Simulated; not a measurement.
# Si2GeH (doublet): wB97M-V, HSE06, B2PLYP, RPA-PBE over vertical spin and charge gaps and displaced geometries, cc-pVDZ

How well do these functionals follow the top wave-function level for Si2GeH (doublet) over vertical spin and charge gaps and displaced geometries?

Computed with an electronic-structure code, Gaussian basis. Level: cc-pVDZ, all electrons in the functionals, frozen cores in the correlation of double hybrids and RPA.

To be run: wB97M-V, HSE06, B2PLYP, RPA-PBE, at charge 0, doublet; charge 0, quartet; charge 1, singlet; charge 1, triplet; displaced geometry v1; displaced geometry v2 (not every functional at every point).

17 further runs of the same task are left out: 9 that didn't finish, 8 set aside as unsound or not needed.

## 1. The geometry

The geometry is a PBE0/def2-TZVP stationary point (not a proven minimum). No spin-orbit coupling is included. The filled d shell of Ge may be among the frozen orbitals whatever the setting's name suggests; the logs give the count.

4 atoms, charge 0, spin multiplicity 2.

Atoms are counted from 1 here; the program's logs count them from 0.

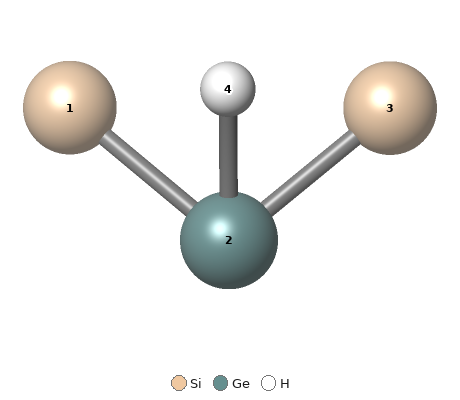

The structure; silicon light orange, germanium teal, hydrogen white; atoms are numbered from 1 in the order of the file.

No dispersion term is added; wB97M-V holds VV10 nonlocal correlation. HSE06 is the plane-wave form.

The geometry shown and the zero of energy belong to the point charge 0, doublet. The yardstick, UCCSD(T), and other wave-function levels (R restricted, U unrestricted, valence and pair active spaces) come from earlier runs.

## 2. wB97M-V, charge 0, doublet

in.yaml

```yaml
crystal:
  periodic: [false, false, false]
  atoms:
    - {symbol: Si, position_ang: [-0.025995, 0.826014, 1.739012]}
    - {symbol: Ge, position_ang: [0.007166, -0.650241, 0.000000]}
    - {symbol: Si, position_ang: [-0.025995, 0.826015, -1.739011]}
    - {symbol: H, position_ang: [0.932233, 0.828877, 0.000000]}
basis:
  gaussian: {orbitals: cc-pVDZ}
magnetization: {spin_polarized: true, initial_magnetization: 1}
hamiltonian: {xc: {name: wB97M-V}}
output: {forces: true, orbitals: {seedname: orbitals}}
```

The run is started by

```console
dft run in.yaml --threads 1 --pin off --events-out ev --progress --plain --max-ram 2393MiB
```

Standard output, shortened:

```text
Functional definition: wB97M-V
  name "wB97M-V"
  cite "Mardirossian & Head-Gordon, J. Chem. Phys. 144, 214110 (2016) doi:10.1063/1.4952647"
  cite "Becke, J. Chem. Phys. 107, 8554 (1997) doi:10.1063/1.475007"
  cite "Vydrov & Van Voorhis, J. Chem. Phys. 133, 244103 (2010) doi:10.1063/1.3521275"
  # Of w^i u^j: cxij and so on, Table III.
[...]
  gx(w, u) = 1 - cx + cx01*u + cx10*w
  gss(w, u) = css00 + css04*u^4 + css10*w + css20*w^2 + css43*w^4*u^3
  gos(w, u) = cos00 + cos10*w + (cos20 + cos21*u)*w^2 + (cos60 + cos61*u)*w^6
[...]
      + integral(e_c_pw_mod_opposite_spin*gos(b97_w_opposite, b97_u_opposite)) + vv10(b, c)
741 factors; integrals over basis functions are off by at most 1.2e-3 eV
226 factors; integrals over basis functions are off by at most 9.1e-6 eV
[...]
mean field -72280.62425299 eV, -2656.2639477305 hartree, gradient 3.9e-7 eV, S^2 0.787177; 4 other end points of the search recorded, 0 dependent functions left out
[...]
reference -72280.62428647 eV, -2656.2639489608 hartree; 31, 30 occupied and 37, 38 virtual orbitals, 741 factors
Total energy: -72280.62428647 eV, -2656.2639489608 hartree
Atom 0 at    -0.025995     0.826014     1.739012 Å, force    -0.007586     0.067604     0.095814 eV/Å
Atom 1 at     0.007166    -0.650241     0.000000 Å, force    -0.014318    -0.162995     0.000000 eV/Å
Atom 2 at    -0.025995     0.826015    -1.739011 Å, force    -0.007585     0.067604    -0.095814 eV/Å
Atom 3 at     0.932233     0.828877     0.000000 Å, force     0.029489     0.027787     0.000000 eV/Å
Dipole moment:    -0.099415    -0.088096    -0.000000 e Å
```

It took 55 s on 1 thread of Arm Neoverse V2, shared host; peak memory 0.35 GiB.

From the report: ⟨S²⟩ of the determinant 0.787 (pure doublet: 0.75).

## 3. wB97M-V, charge 0, quartet

Changes to in.yaml since step 2:

```diff
@@ -9,3 +9,3 @@
   gaussian: {orbitals: cc-pVDZ}
-magnetization: {spin_polarized: true, initial_magnetization: 1}
+magnetization: {spin_polarized: true, initial_magnetization: 3}
 hamiltonian: {xc: {name: wB97M-V}}
```

The command is unchanged.

Standard output, shortened:

```text
Functional definition: wB97M-V
  name "wB97M-V"
  cite "Mardirossian & Head-Gordon, J. Chem. Phys. 144, 214110 (2016) doi:10.1063/1.4952647"
  cite "Becke, J. Chem. Phys. 107, 8554 (1997) doi:10.1063/1.475007"
  cite "Vydrov & Van Voorhis, J. Chem. Phys. 133, 244103 (2010) doi:10.1063/1.3521275"
  # Of w^i u^j: cxij and so on, Table III.
[...]
  gx(w, u) = 1 - cx + cx01*u + cx10*w
  gss(w, u) = css00 + css04*u^4 + css10*w + css20*w^2 + css43*w^4*u^3
  gos(w, u) = cos00 + cos10*w + (cos20 + cos21*u)*w^2 + (cos60 + cos61*u)*w^6
[...]
      + integral(e_c_pw_mod_opposite_spin*gos(b97_w_opposite, b97_u_opposite)) + vv10(b, c)
741 factors; integrals over basis functions are off by at most 1.2e-3 eV
226 factors; integrals over basis functions are off by at most 9.1e-6 eV
[...]
mean field -72279.15390322 eV, -2656.2099133731 hartree, gradient 3.4e-9 eV, S^2 3.767529; 6 other end points of the search recorded, 0 dependent functions left out
[...]
reference -72279.15393607 eV, -2656.2099145802 hartree; 32, 29 occupied and 36, 39 virtual orbitals, 741 factors
Total energy: -72279.15393607 eV, -2656.2099145802 hartree
Atom 0 at    -0.025995     0.826014     1.739012 Å, force     0.087069     1.308254     0.839582 eV/Å
Atom 1 at     0.007166    -0.650241     0.000000 Å, force    -0.255587    -3.118428     0.000000 eV/Å
Atom 2 at    -0.025995     0.826015    -1.739011 Å, force     0.087069     1.308254    -0.839582 eV/Å
Atom 3 at     0.932233     0.828877     0.000000 Å, force     0.081448     0.501921     0.000000 eV/Å
Dipole moment:     0.016420    -0.282993    -0.000000 e Å
```

Run time: 2.4 min. Hardware: 1 thread of Arm Neoverse V2, shared host; peak memory 0.37 GiB.

From the report: ⟨S²⟩ of the determinant 3.768 (pure quartet: 3.75).

From charge 0, doublet: +1.470 eV.

## 4. wB97M-V, charge 1, singlet

Changes to in.yaml since step 3:

```diff
@@ -9,4 +9,5 @@
   gaussian: {orbitals: cc-pVDZ}
-magnetization: {spin_polarized: true, initial_magnetization: 3}
+total_charge: 1
+magnetization: {spin_polarized: true, initial_magnetization: 0}
 hamiltonian: {xc: {name: wB97M-V}}
-output: {forces: true, orbitals: {seedname: orbitals}}
+output: {orbitals: {seedname: orbitals}}
```

The command is unchanged.

Standard output, shortened:

```text
Functional definition: wB97M-V
  name "wB97M-V"
  cite "Mardirossian & Head-Gordon, J. Chem. Phys. 144, 214110 (2016) doi:10.1063/1.4952647"
  cite "Becke, J. Chem. Phys. 107, 8554 (1997) doi:10.1063/1.475007"
  cite "Vydrov & Van Voorhis, J. Chem. Phys. 133, 244103 (2010) doi:10.1063/1.3521275"
  # Of w^i u^j: cxij and so on, Table III.
[...]
  gx(w, u) = 1 - cx + cx01*u + cx10*w
  gss(w, u) = css00 + css04*u^4 + css10*w + css20*w^2 + css43*w^4*u^3
  gos(w, u) = cos00 + cos10*w + (cos20 + cos21*u)*w^2 + (cos60 + cos61*u)*w^6
[...]
      + integral(e_c_pw_mod_opposite_spin*gos(b97_w_opposite, b97_u_opposite)) + vv10(b, c)
741 factors; integrals over basis functions are off by at most 1.2e-3 eV
226 factors; integrals over basis functions are off by at most 9.1e-6 eV
[...]
mean field -72274.14378852 eV, -2656.0257950539 hartree, gradient 4.6e-5 eV, S^2 0.000000; 4 other end points of the search recorded, 0 dependent functions left out
reference -72274.14382394 eV, -2656.0257963556 hartree; 30, 30 occupied and 38, 38 virtual orbitals, 741 factors
Total energy: -72274.14382394 eV, -2656.0257963556 hartree
```

It took 21 s on 1 thread of Arm Neoverse V2, shared host; peak memory 0.33 GiB.

From the report: ⟨S²⟩ of the determinant 0.000 (pure singlet: 0.00).

From charge 0, doublet: +6.480 eV.

## 5. wB97M-V, charge 1, triplet

Changes to in.yaml since step 4:

```diff
@@ -10,4 +10,4 @@
 total_charge: 1
-magnetization: {spin_polarized: true, initial_magnetization: 0}
+magnetization: {spin_polarized: true, initial_magnetization: 2}
 hamiltonian: {xc: {name: wB97M-V}}
-output: {orbitals: {seedname: orbitals}}
+output: {forces: true, orbitals: {seedname: orbitals}}
```

The command is unchanged.

Standard output, shortened:

```text
Functional definition: wB97M-V
  name "wB97M-V"
  cite "Mardirossian & Head-Gordon, J. Chem. Phys. 144, 214110 (2016) doi:10.1063/1.4952647"
  cite "Becke, J. Chem. Phys. 107, 8554 (1997) doi:10.1063/1.475007"
  cite "Vydrov & Van Voorhis, J. Chem. Phys. 133, 244103 (2010) doi:10.1063/1.3521275"
  # Of w^i u^j: cxij and so on, Table III.
[...]
  gx(w, u) = 1 - cx + cx01*u + cx10*w
  gss(w, u) = css00 + css04*u^4 + css10*w + css20*w^2 + css43*w^4*u^3
  gos(w, u) = cos00 + cos10*w + (cos20 + cos21*u)*w^2 + (cos60 + cos61*u)*w^6
[...]
      + integral(e_c_pw_mod_opposite_spin*gos(b97_w_opposite, b97_u_opposite)) + vv10(b, c)
741 factors; integrals over basis functions are off by at most 1.2e-3 eV
226 factors; integrals over basis functions are off by at most 9.1e-6 eV
[...]
mean field -72272.57542505 eV, -2655.9681587594 hartree, gradient 2.9e-6 eV, S^2 2.010311; 6 other end points of the search recorded, 0 dependent functions left out
[...]
reference -72272.57545982 eV, -2655.9681600371 hartree; 31, 29 occupied and 37, 39 virtual orbitals, 741 factors
Total energy: -72272.57545982 eV, -2655.9681600371 hartree
Atom 0 at    -0.025995     0.826014     1.739012 Å, force    -0.000744     0.708618     1.469604 eV/Å
Atom 1 at     0.007166    -0.650241     0.000000 Å, force     0.017162    -1.440602     0.000000 eV/Å
Atom 2 at    -0.025995     0.826015    -1.739011 Å, force    -0.000744     0.708618    -1.469604 eV/Å
Atom 3 at     0.932233     0.828877     0.000000 Å, force    -0.015674     0.023366     0.000000 eV/Å
Dipole moment:     0.009604     0.144650    -0.000000 e Å
```

Wall time 75 s (1 thread of Arm Neoverse V2, shared host); peak memory 0.36 GiB.

From the report: ⟨S²⟩ of the determinant 2.010 (pure triplet: 2.00).

From charge 0, doublet: +8.049 eV.

## 6. wB97M-V, displaced geometry v1

in.yaml

```yaml
crystal:
  periodic: [false, false, false]
  atoms:
    - {symbol: Si, position_ang: [-0.035293, 0.825860, 1.757071]}
    - {symbol: Ge, position_ang: [-0.002965, -0.666538, 0.006905]}
    - {symbol: Si, position_ang: [0.011838, 0.869028, -1.774719]}
    - {symbol: H, position_ang: [0.867289, 0.809076, -0.005905]}
basis:
  gaussian: {orbitals: cc-pVDZ}
magnetization: {spin_polarized: true, initial_magnetization: 1}
hamiltonian: {xc: {name: wB97M-V}}
output: {forces: true, orbitals: {seedname: orbitals}}
```

The command is unchanged.

Standard output, shortened:

```text
Functional definition: wB97M-V
  name "wB97M-V"
  cite "Mardirossian & Head-Gordon, J. Chem. Phys. 144, 214110 (2016) doi:10.1063/1.4952647"
  cite "Becke, J. Chem. Phys. 107, 8554 (1997) doi:10.1063/1.475007"
  cite "Vydrov & Van Voorhis, J. Chem. Phys. 133, 244103 (2010) doi:10.1063/1.3521275"
  # Of w^i u^j: cxij and so on, Table III.
[...]
  gx(w, u) = 1 - cx + cx01*u + cx10*w
  gss(w, u) = css00 + css04*u^4 + css10*w + css20*w^2 + css43*w^4*u^3
  gos(w, u) = cos00 + cos10*w + (cos20 + cos21*u)*w^2 + (cos60 + cos61*u)*w^6
[...]
      + integral(e_c_pw_mod_opposite_spin*gos(b97_w_opposite, b97_u_opposite)) + vv10(b, c)
741 factors; integrals over basis functions are off by at most 1.2e-3 eV
226 factors; integrals over basis functions are off by at most 9.3e-6 eV
[...]
mean field -72280.59747612 eV, -2656.2629636986 hartree, gradient 3.6e-7 eV, S^2 0.796771; 6 other end points of the search recorded, 0 dependent functions left out
[...]
reference -72280.59750964 eV, -2656.2629649307 hartree; 31, 30 occupied and 37, 38 virtual orbitals, 741 factors
Total energy: -72280.59750964 eV, -2656.2629649307 hartree
Atom 0 at    -0.035293     0.825860     1.757071 Å, force    -0.024990    -0.136882    -0.146438 eV/Å
Atom 1 at    -0.002965    -0.666538     0.006905 Å, force    -0.162231     0.236059    -0.270139 eV/Å
Atom 2 at     0.011838     0.869028    -1.774719 Å, force    -0.050666    -0.371520     0.378487 eV/Å
Atom 3 at     0.867289     0.809076    -0.005905 Å, force     0.237887     0.272342     0.038089 eV/Å
Dipole moment:    -0.090376    -0.060837    -0.009799 e Å
```

Run time: 63 s. Hardware: 1 thread of Arm Neoverse V2, shared host; peak memory 0.35 GiB.

From the report: ⟨S²⟩ of the determinant 0.797 (pure doublet: 0.75).

From charge 0, doublet: +0.027 eV.

## 7. wB97M-V, displaced geometry v2

in.yaml

```yaml
crystal:
  periodic: [false, false, false]
  atoms:
    - {symbol: Si, position_ang: [0.085393, 0.827147, 1.731618]}
    - {symbol: Ge, position_ang: [-0.046320, -0.640734, 0.004200]}
    - {symbol: Si, position_ang: [-0.002861, 0.803098, -1.742991]}
    - {symbol: H, position_ang: [1.038476, 0.750691, 0.014234]}
basis:
  gaussian: {orbitals: cc-pVDZ}
magnetization: {spin_polarized: true, initial_magnetization: 1}
hamiltonian: {xc: {name: wB97M-V}}
output: {orbitals: {seedname: orbitals}}
```

Same command.

Standard output, shortened:

```text
Functional definition: wB97M-V
  name "wB97M-V"
  cite "Mardirossian & Head-Gordon, J. Chem. Phys. 144, 214110 (2016) doi:10.1063/1.4952647"
  cite "Becke, J. Chem. Phys. 107, 8554 (1997) doi:10.1063/1.475007"
  cite "Vydrov & Van Voorhis, J. Chem. Phys. 133, 244103 (2010) doi:10.1063/1.3521275"
  # Of w^i u^j: cxij and so on, Table III.
[...]
  gx(w, u) = 1 - cx + cx01*u + cx10*w
  gss(w, u) = css00 + css04*u^4 + css10*w + css20*w^2 + css43*w^4*u^3
  gos(w, u) = cos00 + cos10*w + (cos20 + cos21*u)*w^2 + (cos60 + cos61*u)*w^6
[...]
      + integral(e_c_pw_mod_opposite_spin*gos(b97_w_opposite, b97_u_opposite)) + vv10(b, c)
741 factors; integrals over basis functions are off by at most 1.3e-3 eV
226 factors; integrals over basis functions are off by at most 8.9e-6 eV
[...]
mean field -72280.62070459 eV, -2656.2638173293 hartree, gradient 9.6e-6 eV, S^2 0.784277; 6 other end points of the search recorded, 0 dependent functions left out
reference -72280.62073809 eV, -2656.2638185605 hartree; 31, 30 occupied and 37, 38 virtual orbitals, 741 factors
Total energy: -72280.62073809 eV, -2656.2638185605 hartree
```

Wall time 46 s (1 thread of Arm Neoverse V2, shared host); peak memory 0.34 GiB.

From the report: ⟨S²⟩ of the determinant 0.784 (pure doublet: 0.75).

From charge 0, doublet: +0.004 eV.

## 8. HSE06, charge 0, doublet

in.yaml

```yaml
crystal:
  periodic: [false, false, false]
  atoms:
    - {symbol: Si, position_ang: [-0.025995, 0.826014, 1.739012]}
    - {symbol: Ge, position_ang: [0.007166, -0.650241, 0.000000]}
    - {symbol: Si, position_ang: [-0.025995, 0.826015, -1.739011]}
    - {symbol: H, position_ang: [0.932233, 0.828877, 0.000000]}
basis:
  gaussian: {orbitals: cc-pVDZ}
magnetization: {spin_polarized: true, initial_magnetization: 1}
hamiltonian: {xc: {name: HSE06}}
```

Launched as before.

Standard output, shortened:

```text
Functional definition: HSE06
  name "HSE06"
  cite "Heyd, Scuseria & Ernzerhof, J. Chem. Phys. 118, 8207 (2003) doi:10.1063/1.1564060"
  cite "Krukau, Vydrov, Izmaylov & Scuseria, J. Chem. Phys. 125, 224106 (2006) doi:10.1063/1.2404663"
  cite "Heyd & Scuseria, J. Chem. Phys. 120, 7274 (2004) doi:10.1063/1.1668634"
  cite "Ernzerhof & Perdew, J. Chem. Phys. 109, 3313 (1998) doi:10.1063/1.476928"
  cite "Perdew, Burke & Ernzerhof, Phys. Rev. Lett. 77, 3865 (1996) doi:10.1103/PhysRevLett.77.3865"
  parent pbe
[...]
  # The whole range is PBE's own exchange, as in plane waves. The composition of these papers is wPBEh.
[...]
741 factors; integrals over basis functions are off by at most 1.2e-3 eV
73 factors; integrals over basis functions are off by at most 3.5e-7 eV
[...]
mean field -72270.91379556 eV, -2655.9070950022 hartree, gradient 7.2e-6 eV, S^2 0.780913; 9 other end points of the search recorded, 0 dependent functions left out
reference -72270.91382594 eV, -2655.9070961186 hartree; 31, 30 occupied and 37, 38 virtual orbitals, 741 factors
Total energy: -72270.91382594 eV, -2655.9070961186 hartree
```

Run time: 18 s. Hardware: 1 thread of Arm Neoverse V2, shared host.

From the report: ⟨S²⟩ of the determinant 0.781 (pure doublet: 0.75).

## 9. HSE06, charge 0, quartet

Changes to in.yaml since step 8:

```diff
@@ -9,3 +9,3 @@
   gaussian: {orbitals: cc-pVDZ}
-magnetization: {spin_polarized: true, initial_magnetization: 1}
+magnetization: {spin_polarized: true, initial_magnetization: 3}
 hamiltonian: {xc: {name: HSE06}}
```

Launched as before.

Standard output, shortened:

```text
Functional definition: HSE06
  name "HSE06"
  cite "Heyd, Scuseria & Ernzerhof, J. Chem. Phys. 118, 8207 (2003) doi:10.1063/1.1564060"
  cite "Krukau, Vydrov, Izmaylov & Scuseria, J. Chem. Phys. 125, 224106 (2006) doi:10.1063/1.2404663"
  cite "Heyd & Scuseria, J. Chem. Phys. 120, 7274 (2004) doi:10.1063/1.1668634"
  cite "Ernzerhof & Perdew, J. Chem. Phys. 109, 3313 (1998) doi:10.1063/1.476928"
  cite "Perdew, Burke & Ernzerhof, Phys. Rev. Lett. 77, 3865 (1996) doi:10.1103/PhysRevLett.77.3865"
  parent pbe
[...]
  # The whole range is PBE's own exchange, as in plane waves. The composition of these papers is wPBEh.
[...]
741 factors; integrals over basis functions are off by at most 1.2e-3 eV
73 factors; integrals over basis functions are off by at most 3.5e-7 eV
[...]
mean field -72269.62121651 eV, -2655.8595935983 hartree, gradient 6.9e-6 eV, S^2 3.783768; 21 other end points of the search recorded, 0 dependent functions left out
reference -72269.62124831 eV, -2655.8595947667 hartree; 32, 29 occupied and 36, 39 virtual orbitals, 741 factors
Total energy: -72269.62124831 eV, -2655.8595947667 hartree
```

Wall time 47 s (1 thread of Arm Neoverse V2, shared host).

From the report: ⟨S²⟩ of the determinant 3.784 (pure quartet: 3.75).

From charge 0, doublet: +1.293 eV.

## 10. HSE06, displaced geometry v1

in.yaml

```yaml
crystal:
  periodic: [false, false, false]
  atoms:
    - {symbol: Si, position_ang: [-0.035293, 0.825860, 1.757071]}
    - {symbol: Ge, position_ang: [-0.002965, -0.666538, 0.006905]}
    - {symbol: Si, position_ang: [0.011838, 0.869028, -1.774719]}
    - {symbol: H, position_ang: [0.867289, 0.809076, -0.005905]}
basis:
  gaussian: {orbitals: cc-pVDZ}
magnetization: {spin_polarized: true, initial_magnetization: 1}
hamiltonian: {xc: {name: HSE06}}
```

Launched as before.

Standard output, shortened:

```text
Functional definition: HSE06
  name "HSE06"
  cite "Heyd, Scuseria & Ernzerhof, J. Chem. Phys. 118, 8207 (2003) doi:10.1063/1.1564060"
  cite "Krukau, Vydrov, Izmaylov & Scuseria, J. Chem. Phys. 125, 224106 (2006) doi:10.1063/1.2404663"
  cite "Heyd & Scuseria, J. Chem. Phys. 120, 7274 (2004) doi:10.1063/1.1668634"
  cite "Ernzerhof & Perdew, J. Chem. Phys. 109, 3313 (1998) doi:10.1063/1.476928"
  cite "Perdew, Burke & Ernzerhof, Phys. Rev. Lett. 77, 3865 (1996) doi:10.1103/PhysRevLett.77.3865"
  parent pbe
[...]
  # The whole range is PBE's own exchange, as in plane waves. The composition of these papers is wPBEh.
[...]
741 factors; integrals over basis functions are off by at most 1.2e-3 eV
73 factors; integrals over basis functions are off by at most 3.5e-7 eV
[...]
mean field -72270.89045832 eV, -2655.9062373742 hartree, gradient 6.9e-6 eV, S^2 0.786893; 8 other end points of the search recorded, 0 dependent functions left out
reference -72270.89048868 eV, -2655.9062384898 hartree; 31, 30 occupied and 37, 38 virtual orbitals, 741 factors
Total energy: -72270.89048868 eV, -2655.9062384898 hartree
```

It took 14 s on 1 thread of Arm Neoverse V2, shared host.

From the report: ⟨S²⟩ of the determinant 0.787 (pure doublet: 0.75).

From charge 0, doublet: +0.023 eV.

## 11. B2PLYP, charge 0, doublet

in.yaml

```yaml
crystal:
  periodic: [false, false, false]
  atoms:
    - {symbol: Si, position_ang: [-0.025995, 0.826014, 1.739012]}
    - {symbol: Ge, position_ang: [0.007166, -0.650241, 0.000000]}
    - {symbol: Si, position_ang: [-0.025995, 0.826015, -1.739011]}
    - {symbol: H, position_ang: [0.932233, 0.828877, 0.000000]}
basis:
  gaussian: {orbitals: cc-pVDZ}
magnetization: {spin_polarized: true, initial_magnetization: 1}
hamiltonian: {xc: {name: B2PLYP}}
correlation: {electrons: outside_noble_gas}
```

Launched as before.

Standard output, shortened:

```text
Functional definition: B2PLYP
  name "B2PLYP"
  cite "Grimme, J. Chem. Phys. 124, 034108 (2006) doi:10.1063/1.2148954"
  cite "Becke, Phys. Rev. A 38, 3098 (1988) doi:10.1103/PhysRevA.38.3098"
  cite "Lee, Yang & Parr, Phys. Rev. B 37, 785 (1988) doi:10.1103/PhysRevB.37.785"
[...]
741 factors; integrals over basis functions are off by at most 1.2e-3 eV
[...]
mean field -72264.12824439 eV, -2655.6577305960 hartree, gradient 7.8e-6 eV, S^2 0.851334; 6 other end points of the search recorded, 0 dependent functions left out
24 core orbitals not correlated: weight in the atoms' cores, before any rotation towards them, 0.999 or more for the frozen orbitals, at most 0.000 for the correlated occupied ones
reference -72264.12837714 eV, -2655.6577354744 hartree; 7, 6 occupied and 37, 38 virtual orbitals, 741 factors
second order -8.97181276 eV of doubles, -0.00000000 eV of singles
Total energy: -72266.55076658 eV, -2655.7467566446 hartree
```

Wall time 9 s (1 thread of Arm Neoverse V2, shared host).

From the report: ⟨S²⟩ of the determinant 0.851 (pure doublet: 0.75).

## 12. B2PLYP, charge 0, quartet

Changes to in.yaml since step 11:

```diff
@@ -9,3 +9,3 @@
   gaussian: {orbitals: cc-pVDZ}
-magnetization: {spin_polarized: true, initial_magnetization: 1}
+magnetization: {spin_polarized: true, initial_magnetization: 3}
 hamiltonian: {xc: {name: B2PLYP}}
```

Launched as before.

Standard output, shortened:

```text
Functional definition: B2PLYP
  name "B2PLYP"
  cite "Grimme, J. Chem. Phys. 124, 034108 (2006) doi:10.1063/1.2148954"
  cite "Becke, Phys. Rev. A 38, 3098 (1988) doi:10.1103/PhysRevA.38.3098"
  cite "Lee, Yang & Parr, Phys. Rev. B 37, 785 (1988) doi:10.1103/PhysRevB.37.785"
[...]
741 factors; integrals over basis functions are off by at most 1.2e-3 eV
[...]
mean field -72262.91805902 eV, -2655.6132571040 hartree, gradient 1.4e-6 eV, S^2 3.804223; 8 other end points of the search recorded, 0 dependent functions left out
24 core orbitals not correlated: weight in the atoms' cores, before any rotation towards them, 0.999 or more for the frozen orbitals, at most 0.000 for the correlated occupied ones
reference -72262.91818958 eV, -2655.6132619017 hartree; 8, 5 occupied and 36, 39 virtual orbitals, 741 factors
second order -7.77719985 eV of doubles, -0.00000000 eV of singles
Total energy: -72265.01803354 eV, -2655.6904297439 hartree
```

Wall time 21 s (1 thread of Arm Neoverse V2, shared host).

From the report: ⟨S²⟩ of the determinant 3.804 (pure quartet: 3.75).

From charge 0, doublet: +1.533 eV.

(Continued in part 2 of 2.)
